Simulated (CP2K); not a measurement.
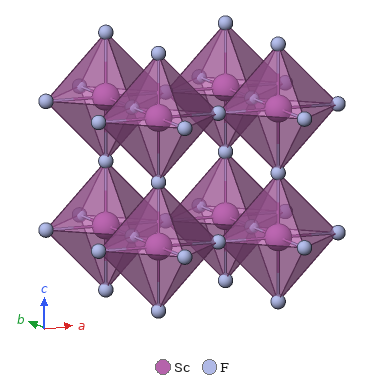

System: ScF₃, space group Pm-3m (No. 221). The picture shows the conventional cell.

The given structure:
```
CELL_PARAMETERS angstrom
4.01245 0.00000 0.00000
0.00000 4.01245 0.00000
0.00000 0.00000 4.01245
ATOMIC_POSITIONS crystal
Sc 0.00000 0.00000 0.00000
F 0.00000 0.00000 0.50000
F 0.00000 0.50000 0.00000
F 0.50000 0.00000 0.00000
```

How it was computed, with CP2K 2026.2: DFT in Gaussian orbitals with a plane-wave density, no spin polarisation; energies at scaled volumes of the given cell, shape and fractions fixed, counted from the fit's minimum, third-order Birch-Murnaghan fit. Level: LDA.

k mesh 7×7×7; occupations Fermi–Dirac; smearing width 0.05 eV; potentials GTH PADE with UZH TZVP basis; density cutoff 10200 eV; program settings ngrids 4, basis sets Sc TZVP-MOLOPT-PBE-GTH-q11, basis sets F TZVP-MOLOPT-PBE-GTH-q7, cutoff ry 750 Ry, rel cutoff ry 60 Ry.

Predict the energy and pressure against volume. The volume takes the values 15.18, 15.50, 15.83, 16.15, 16.47, 16.80, 17.12 Å³/atom.

A third-order Birch–Murnaghan fit gives V0 = 15.68 Å³/atom, B0 = 107 GPa and B′ = 4.5. The energy is 5.66 meV/atom at volume 15.18 Å³/atom and 37.45 meV/atom at 17.12 Å³/atom; the lowest computed point is at volume 15.83 Å³/atom (0.44 meV/atom), and no other minimum shows. The pressure falls from 3.73 GPa at volume 15.18 Å³/atom to −7.71 GPa at 17.12 Å³/atom, and changes sign near 15.69 Å³/atom.

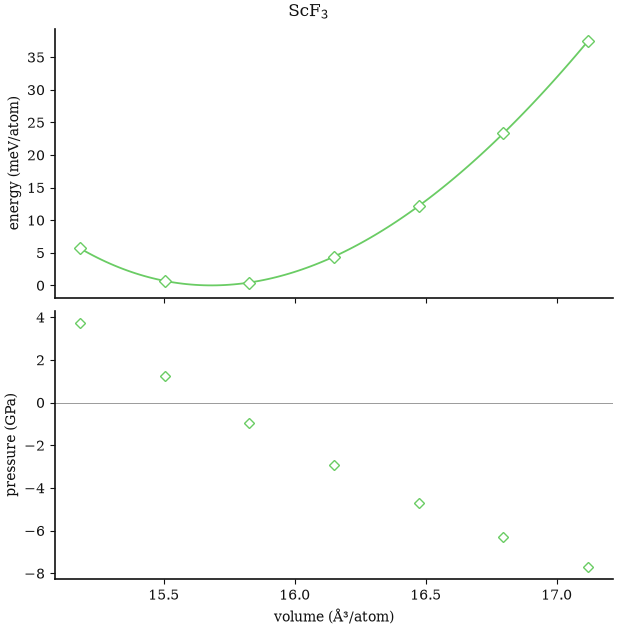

Time and hardware: the LDA equation of state behind this (4 atoms in its input) took 4.8 min of wall time on 3 threads of Intel Xeon at 2.7 GHz. The host was shared, so the time is rough.
